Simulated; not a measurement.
# Field-gradient calculation, with input and output: CdO

- system: CdO (Fm-3m, 2 atoms in the cell)
- method: DFT, PBE, plane waves, PAW, no spin polarisation

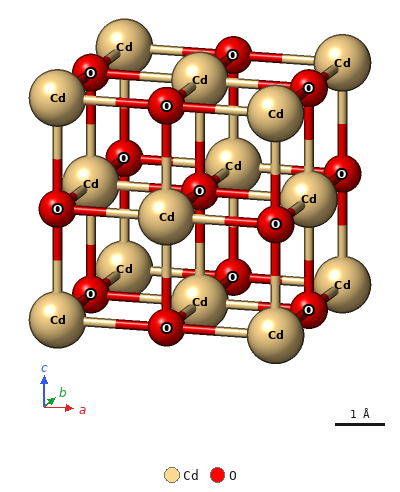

Figure 1. The input geometry (ball-and-stick view of the cell 4 times as large as that of the calculation, set on its symmetry axes, seen slightly off an axis).

## Input file
```yaml
crystal:
  lattice:
    - [0.0, 2.3495, 2.3495]
    - [2.3495, 0.0, 2.3495]
    - [2.3495, 2.3495, 0.0]
  atoms:
    - { symbol: Cd, position: [0.0, 0.0, 0.0] }
    - { symbol: O, position: [0.5, 0.5, 0.5] }
kpoints:
  mp_grid: { grid: [9, 9, 9] }
scf:
  occupations: { method: fermi_dirac, width: 0.05 }
  initial_density: { chi_scale: 0.1 }
hamiltonian:
  xc: pbe
  pseudopotentials: { kind: paw }
output:
  forces: true
  stress: true
  populations: true
  efg: { quadrupole_moments_barn: { O: -0.02558 }, contact_densities: true }
  write_density: true
  write_potential: true
  elf: true
  volumetric_format: npy
```

Run on 1 thread of Arm Neoverse V1, 24 GiB of memory available, shared host.

Launch command:
```bash
dft run input.yaml --threads 1 --pin off --max-ram 3072MiB --backend cpu --events-out ev --progress --plain --runs-dir out
```

## The program's output
```
Cd: output.efg is read without spin–orbit coupling, which moves field gradients at and beside such atoms by some per cent and up to a factor of two; PAW files take it under magnetization.noncollinear and magnetization.spin_orbit
Engine: dft, aarch64-unknown-linux-gnu
Pseudopotentials: kind: paw
Pseudopotential: Cd, paw, valence charge 20, recommended cutoff 420 eV (normal), Cd.paw
Pseudopotential: O, paw, valence charge 6, recommended cutoff 420 eV (normal), O.paw
Functional definition: PBE
  parameter kappa = 0.804
  parameter beta = 0.06672455060314922
  exchange = pbe_x(kappa = kappa, mu = beta*pi^2/3)
  correlation = pbe_c(beta = beta)
Crystal: 2 atoms, lattice volume = 25.939 Å³
Basis set: ecut = 420 eV, 531 PW (Γ), exchange–correlation on 48×48×48 points (8 copies of the dense FFT grid, shifted against one another)
Bands: 17, of which v1, the nominal top of the filled ones, is band 13 counted from 1 (12 counted from 0)
Symmetry: 48 space group operations
Space group: Fm-3m (ITA 225), of the structure as read, at distance tolerance 3.0e-5 Å
k-points: 35 of 729
Non-local potential: Cd, projectors of the file, l = 0: 3, l = 1: 2, l = 2: 2, l = 3: 1
Non-local potential: O, projectors of the file, l = 0: 2, l = 1: 2, l = 2: 1
PAW form: soft (Blöchl's): semilocal exchange-correlation on the pseudo side does not see the compensation charge
PAW one-centre angular grid: Cd, 590 points (default); XC on 64 Gauss nodes
PAW one-centre angular grid: O, 110 points (default); XC on 64 Gauss nodes
Initial density: superposition of atomic densities (chi_scale 0.1, normalization cell, long waves kept (reshape's long-wave potential 0.00 eV rms))
Initial wavefunctions: pseudopotential atomic-orbital guess
Functional: x = pbe(κ = 0.804, μ = 0.2195149727645171), c = pbe(β = 0.06672455060314922)
SCF iter   1: F=—  HF=-8821.865896 eV  |F-HF|=—  |Δ(HF+E_count)|=         —  Δρ=9.13e-2  dr2=1.58e0  ethr=3.10e-3  ⟨swp⟩=5.0  Hψ=2679  notcnv=0
preconditioner: auto → none  [insulator: Δε(μ)=0.709 eV  Ē_g=16.080 eV  σ=0.050 eV  W_gap=0.98  n_scr=14 (ndim 8)  ℏωp=30.9 eV  f_vac=0.000  D(μ)=0.05/eV (n_scr^D=0)  ε∞_Penn≈4.7]
SCF iter   2: F=—  HF=-8821.421087 eV  |F-HF|=—  |Δ(HF+E_count)|=   4.45e-1  Δρ=2.63e-2  dr2=5.60e-2  ethr=3.10e-3  ⟨swp⟩=2.3  Hψ=1349  notcnv=0
SCF iter   3: F=—  HF=-8821.416830 eV  |F-HF|=—  |Δ(HF+E_count)|=   4.26e-3  Δρ=1.00e-2  dr2=8.98e-3  ethr=2.15e-4  ⟨swp⟩=2.9  Hψ=1435  notcnv=0
SCF iter   4: F=—  HF=-8821.419640 eV  |F-HF|=—  |Δ(HF+E_count)|=   2.81e-3  Δρ=4.57e-3  dr2=1.65e-3  ethr=3.45e-5  ⟨swp⟩=1.0  Hψ=595  notcnv=0
SCF iter   5: F=—  HF=-8821.420231 eV  |F-HF|=—  |Δ(HF+E_count)|=   5.90e-4  Δρ=1.15e-3  dr2=1.02e-4  ethr=6.37e-6  ⟨swp⟩=1.0  Hψ=595  notcnv=0
SCF iter   6: F=—  HF=-8821.420273 eV  |F-HF|=—  |Δ(HF+E_count)|=   4.18e-5  Δρ=1.46e-4  dr2=1.63e-6  ethr=3.92e-7  ⟨swp⟩=2.0  Hψ=1002  notcnv=0
SCF iter   7: F=—  HF=-8821.420298 eV  |F-HF|=—  |Δ(HF+E_count)|=   2.50e-5  Δρ=8.78e-6  dr2=7.39e-9  ethr=3.85e-10  ⟨swp⟩=5.1  Hψ=3389  notcnv=0
SCF iter   8: F=-8821.420298 eV  HF=-8821.420298 eV  |F-HF|=3.64e-12  |Δ(HF+E_count)|=   2.61e-9  Δρ=3.43e-7  dr2=8.43e-12  ethr=2.84e-11  ⟨swp⟩=3.9  Hψ=2658  notcnv=0
SCF 1 converged in 8 iterations: F = -8821.420298 eV  dr2 = 8.43e-12
  greatest PAW one-centre occupation: 1.000 electrons in one spin orbital (limit 2), on the Cd atom at site 0 (counted from 0), in its partial waves of l = 1
```

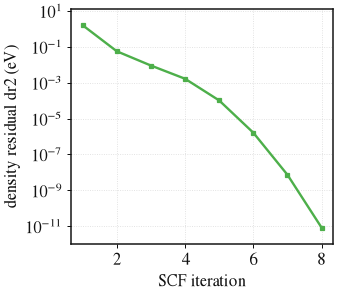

Figure 2. Convergence of the self-consistent field: density residual dr2 against the SCF iteration. The residual falls at every step.

```
SCF converged after 8 iterations
Free energy (F): -8821.420298 eV
Harris-Foulkes:  -8821.420298 eV  (|F-HF|=3.64e-12)
Internal energy: -8821.419575 eV  (E = F + TS)
E sigma→0 (E₀):  -8821.419936 eV
Entropy (-TS):   -0.000723 eV (-0.361 meV/atom)
Fermi energy:    12.844057 eV
--- Per-component energies (eV) ---
  E_band       = -351.865337
  E_kinetic    = 680.119199
  E_local      = -3035.254398  (includes V_loc(G=0)·N_el)
  E_nonlocal   = 83.879399
  E_hartree    = 1406.922452
  E_xc         = -250.366164
  E_vxc        = -315.646593  (∫ρ·V_xc dr)
  E_paw        = -4243.122376  (= ΣΔE_a)
  E_vpaw       = -578.810238  (= ΣTr[D̂ρ^β])
  E_aug_tail   = 0.002387  (compensation charges beyond the density's cutoff)
  E_ewald      = -3463.600073
  E_smearing   = -0.000723  (= −TS)
  E_closure    = -0.000000  (closes the sum)
  Σ components = -8821.420298   (vs F -8821.420298, Δ=0.00e0)
--- Forces (eV/Å), atoms counted from 1 ---
  atom   1  Cd    -0.00000000     0.00000000     0.00000000
  atom   2  O      0.00000000    -0.00000000     0.00000000
  max |Σ_I F_I| component: 1.14e-29 eV/Å
--- Stress (GPa, compression-positive) ---
        6.092365       0.000000       0.000000
       -0.000000       6.092365       0.000000
       -0.000000       0.000000       6.092365
  P = ⅓ Tr σ = 6.0924 GPa (60.924 kbar)
--- PAW observables at the nuclei: V_zz in 10²¹ V/m², potentials from the cell's mean, atoms counted from 1 ---
  atom   1  Cd V_zz =    -0.000000   η = 0.0000   by run symmetry: forbidden
            electrostatic potential = -7711.043886 V   contact ρ = 1035865.945621 e/Å³
  atom   2  O  V_zz =    -0.000000   η = 0.0000   by run symmetry: forbidden   C_q = +0.0000 MHz
            electrostatic potential = -628.839712 V   contact ρ = 2159.848792 e/Å³
--- Band table (eV; the first three rows and the last of 35) ---
  k-point 0: bands = ["-87.7091", "-48.8001", "-48.8001", "-48.8001", "-4.6633", "5.9951", "5.9951", "5.9951", "6.2996", "6.2996", "11.3338", "11.3338", "11.3338", "12.2874", "27.2142", "29.7352", "29.7352"]
  k-point 1: bands = ["-87.7090", "-48.8020", "-48.8004", "-48.8004", "-4.5788", "5.9440", "6.0110", "6.0110", "6.2216", "6.2216", "10.3489", "11.5056", "11.5056", "13.4566", "25.9516", "28.7148", "28.7148"]
  k-point 2: bands = ["-87.7087", "-48.8069", "-48.8011", "-48.8011", "-4.3562", "5.7457", "5.8429", "5.8429", "6.2626", "6.2626", "9.4060", "11.9198", "11.9198", "14.9723", "23.4787", "26.9855", "26.9855"]
  k-point 34: bands = ["-87.7078", "-48.8122", "-48.8102", "-48.8063", "-3.9209", "5.7644", "5.7928", "5.9445", "6.6532", "6.8193", "9.5006", "9.9227", "11.0549", "18.6892", "21.1603", "21.7889", "23.9032"]
--- Löwdin populations: 2 sites ---
  site symbol       q [e]
     0     Cd     18.6439
     1      O      7.1771
  spilling = 0.006886 (of n_electrons = 26.000000)
```

## File populations.tsv
```
# site	symbol	l	j	q
# orbitals = lowdin
# n_electrons = 26.000000
# spilling = 0.006886
0	Cd	0_4S	-	1.997501
0	Cd	0_5S	-	0.663325
0	Cd	1_4P	-	5.998637
0	Cd	2_4D	-	9.984416
1	O	0_2S	-	1.918628
1	O	1_2P	-	5.258446
```

## File rho_z.tsv
```
# z_ang	rho[e/angstrom^3]
# format = dft-planar-average/11
# lattice	0.000000000	2.349500000	2.349500000
# lattice	2.349500000	0.000000000	2.349500000
# lattice	2.349500000	2.349500000	0.000000000
# sites	2
# site	48	0.000000000	0.000000000	0.000000000
# site	8	2.349500000	2.349500000	2.349500000
0.000000	2.180316e0
0.138446	2.074695e0
0.276891	1.790692e0
0.415337	1.410765e0
0.553782	1.031574e0
0.692228	7.293786e-1
0.830674	5.414180e-1
0.969119	4.699537e-1
1.107565	4.942987e-1
1.246011	5.778178e-1
1.384456	6.764174e-1
1.522902	7.514568e-1
1.661347	7.790179e-1
1.799793	7.514568e-1
1.938239	6.764174e-1
2.076684	5.778178e-1
2.215130	4.942987e-1
2.353575	4.699537e-1
2.492021	5.414180e-1
2.630467	7.293786e-1
2.768912	1.031574e0
2.907358	1.410765e0
3.045804	1.790692e0
3.184249	2.074695e0
```

## File v_z.tsv
```
# z_ang	v_es[eV]	v_tot[eV]
# format = dft-planar-average/11
# xc	pbe
# density_cutoff_ev	1680
# datasets	Cd=:simpson_from_first_knot:soft	O=:simpson_from_first_knot:soft
# lattice	0.000000000	2.349500000	2.349500000
# lattice	2.349500000	0.000000000	2.349500000
# lattice	2.349500000	2.349500000	0.000000000
# sites	2
# site	48	0.000000000	0.000000000	0.000000000
# site	8	2.349500000	2.349500000	2.349500000
0.000000	6.180743e0	-6.328741e0
0.138446	6.361047e0	-6.080935e0
0.276891	6.857124e0	-5.387261e0
0.415337	7.606097e0	-4.340383e0
0.553782	8.504026e0	-3.109359e0
0.692228	9.530952e0	-1.784203e0
0.830674	1.036801e1	-7.283842e-1
0.969119	1.064446e1	-3.314053e-1
1.107565	1.061959e1	-3.290628e-1
1.246011	1.043866e1	-5.552973e-1
1.384456	1.006457e1	-1.017889e0
1.522902	9.682964e0	-1.485683e0
1.661347	9.536440e0	-1.667694e0
1.799793	9.682964e0	-1.485683e0
1.938239	1.006457e1	-1.017889e0
2.076684	1.043866e1	-5.552973e-1
2.215130	1.061959e1	-3.290628e-1
2.353575	1.064446e1	-3.314053e-1
2.492021	1.036801e1	-7.283842e-1
2.630467	9.530952e0	-1.784203e0
2.768912	8.504026e0	-3.109359e0
2.907358	7.606097e0	-4.340383e0
3.045804	6.857124e0	-5.387261e0
3.184249	6.361047e0	-6.080935e0
```

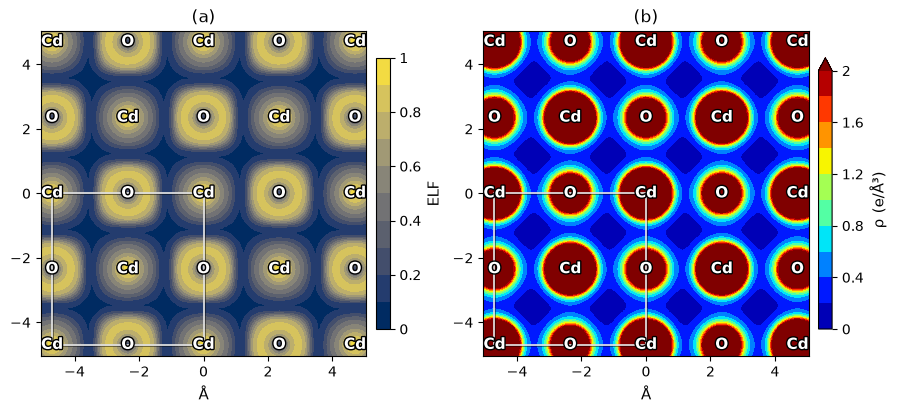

Figure 3. (a) ELF; (b) valence charge density (pseudo) on the (100) plane of the conventional cell. The section cuts through Cd and O sites. Cd–O (2.35 Å): ρ is about 0.36 e/Å³ halfway; the ELF is about 0.10 at the midpoint (no shared pair; the contact is polar). Away from the nuclei the density in this plane falls to 0.1 e/Å³ at its lowest. The strong features right at Cd lie inside the PAW spheres (semicore, d or f shells) and say nothing about bonding. The fields are those of the smooth PAW valence density.

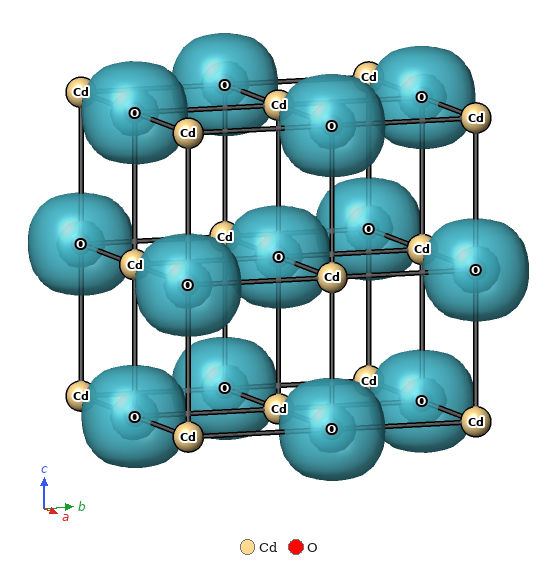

Figure 4. Isosurface of the ELF at 0.7 (cyan), seen slightly off an axis. Core shells and regions of very low density are left out. Sticks mark near contacts. The outline is the cell set on symmetry axes. Profiles from the grid: Cd–O (2.35 Å): the ELF is about 0.10 at the midpoint (a polar contact without a shared pair, in a metal).

## Key numbers

```csv
quantity,value
outcome,converged
space group (tolerance 0.01 Å),Fm-3m (225)
electrons treated,26
free energy,−8821.4203 eV
Fermi energy,12.844 eV
pressure,6.09 GPa
field gradient V_zz (10²¹ V/m²),zero at all sites
largest force (length of the vector),under 0.001 eV/Å
wall time,2.8 s
peak memory,0.31 GiB
```

## Remarks

Settings chosen away from the usual ones: scf.initial_density.chi_scale = 0.1. Warnings of the run: the field gradients leave out spin–orbit coupling. The cell is under a pressure of 6.1 GPa at this level, so it is not at its equilibrium volume.
